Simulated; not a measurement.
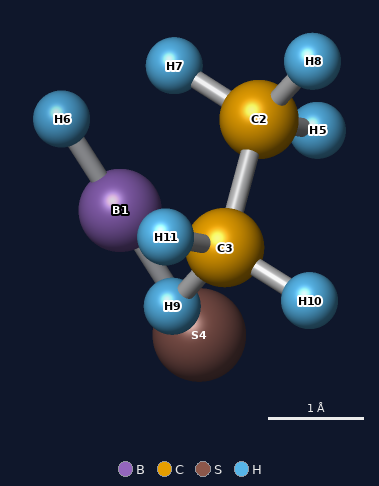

**Figure 1.** The structure (ball-and-stick view, seen at an oblique angle; atoms are numbered from 1 in the order of the input).

**Single-point calculation, with input and output: C₂H₇BS**

System: C₂H₇BS.
Method: RKS PBE0-D4/def2-TZVPP.

The geometry is the product side of a reaction. The reaction was set up to form C2–H5 and to break B1–C2 and S4–H5 (atoms counted from 1 in the order of the input); sticks are drawn by distance alone. The geometry comes from this level: PBE0-D4/def2-TZVP.

## Input
```yaml
crystal:
  periodic: [false, false, false]
  atoms:
    - {symbol: B, position_ang: [-0.989757, 0.084351, 2.505368]}
    - {symbol: C, position_ang: [1.025764, 0.006820, -0.503637]}
    - {symbol: C, position_ang: [-0.219286, -0.153165, -1.357929]}
    - {symbol: S, position_ang: [-1.959270, 1.324900, 2.230610]}
    - {symbol: H, position_ang: [0.968575, 0.903884, 0.117823]}
    - {symbol: H, position_ang: [-0.280594, -0.829061, 2.711308]}
    - {symbol: H, position_ang: [1.167186, -0.849180, 0.161869]}
    - {symbol: H, position_ang: [1.924965, 0.090379, -1.118757]}
    - {symbol: H, position_ang: [-1.119414, -0.223105, -0.742696]}
    - {symbol: H, position_ang: [-0.350903, 0.698242, -2.029675]}
    - {symbol: H, position_ang: [-0.167263, -1.053866, -1.974284]}
basis:
  gaussian: {orbitals: def2-TZVPP}
hamiltonian: {xc: pbe0, dispersion: d4}
output: {orbitals: {seedname: orbitals}}
```

Launch command:
```bash
dft run in.yaml --threads 4 --pin off --events-out ev --progress --plain --max-ram 9574MiB
```

## The program's output
```
Functional definition: PBE0
  name "PBE0"
  cite "Adamo & Barone, J. Chem. Phys. 110, 6158 (1999) doi:10.1063/1.478522"
  cite "Perdew, Burke & Ernzerhof, Phys. Rev. Lett. 77, 3865 (1996) doi:10.1103/PhysRevLett.77.3865"
  parent pbe
  parameter a = 0.25
  parameter kappa = 0.804
  parameter beta = 0.06672455060314922
  exchange = (1 - a)*pbe_x(kappa = kappa, mu = beta*pi^2/3) + a*exact_x
  correlation = pbe_c(beta = beta)
1257 factors; their error is unknown
mean field evaluation 1: about -13686.2499 eV, gradient 5.7e1 eV
mean field evaluation 2: about -13683.3464 eV, gradient 6.4e1 eV
mean field evaluation 4: about -13693.8666 eV, gradient 5.7e0 eV
mean field evaluation 8: about -13693.9536 eV, gradient 2.4e-2 eV
mean field evaluation 16: about -13693.9502 eV, gradient 4.4e-5 eV
mean field -13693.95023685 eV, -503.2433891115 hartree, gradient 4.4e-5 eV, S^2 0.000000; 0 other end points of the search recorded, 0 dependent functions left out
reference -13693.95027226 eV, -503.2433904128 hartree; 20, 20 occupied and 213, 213 virtual orbitals, 1257 factors
Total energy: -13694.08933600 eV, -503.2485009109 hartree
```

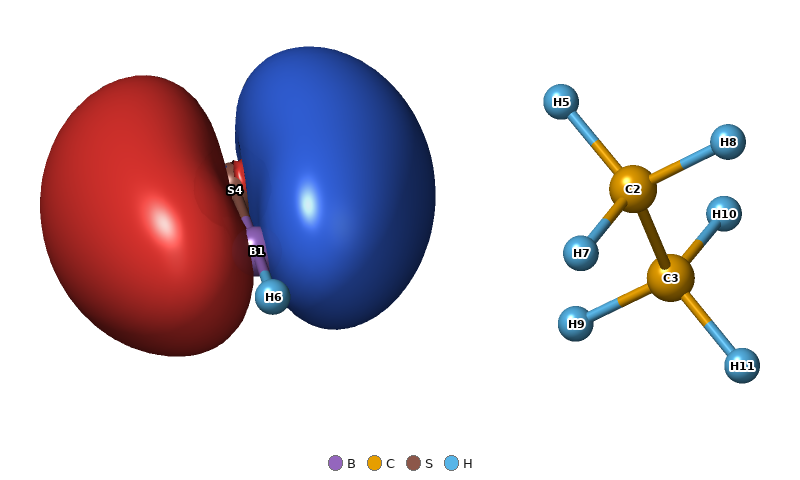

**Figure 2.** One frontier orbital at ±0.1 Å⁻³ᐟ² (red and blue are the two phases), seen from the side. The HOMO, at −8.50 eV.

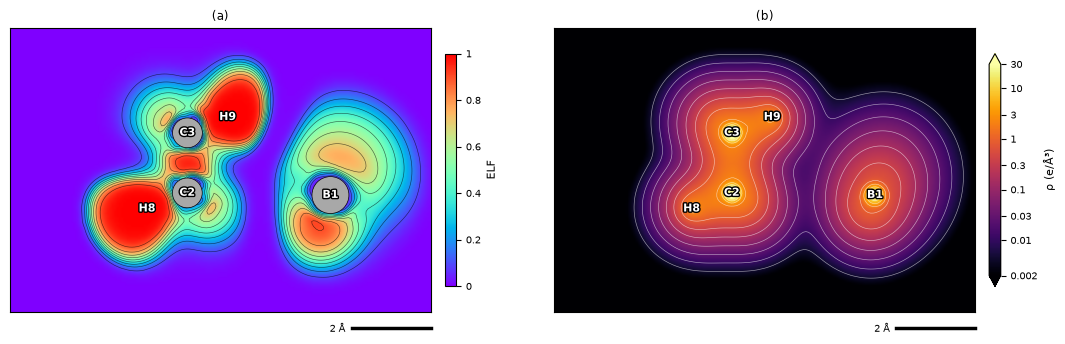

**Figure 3.** (a) electron localisation function; (b) electron density on the plane of atoms C2, C3 and H9. Grey discs, where drawn, cover atomic cores. Atoms in the plane: B, C and H. C–H (1.09 Å): ρ is about 2 e/Å³ halfway; the ELF climbs to about 1 towards the hydrogen, as it does in any bond to H; a covalent bond by its length.

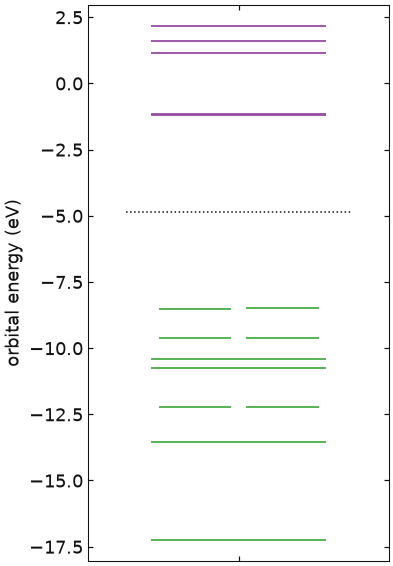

**Figure 4.** Orbital energies near the frontier; the dotted line parts filled from empty levels, and levels within 0.02 eV of each other stand side by side. Highest filled −8.50 eV, lowest empty −1.20 eV, 7.30 eV apart.

## Summary

- outcome: converged
- total energy: −13694.0893 eV
- mean-field energy: −13693.9503 eV
- dispersion energy: −0.1391 eV
- SCF solution under orbital rotations: stable
- HOMO: −8.50 eV
- LUMO: −1.20 eV
- hardware: 4 threads of Arm Neoverse V1, 23 GiB of memory available, shared host
- wall time: 2.2 s (CPU time 8 s)
- peak memory: 0.51 GiB
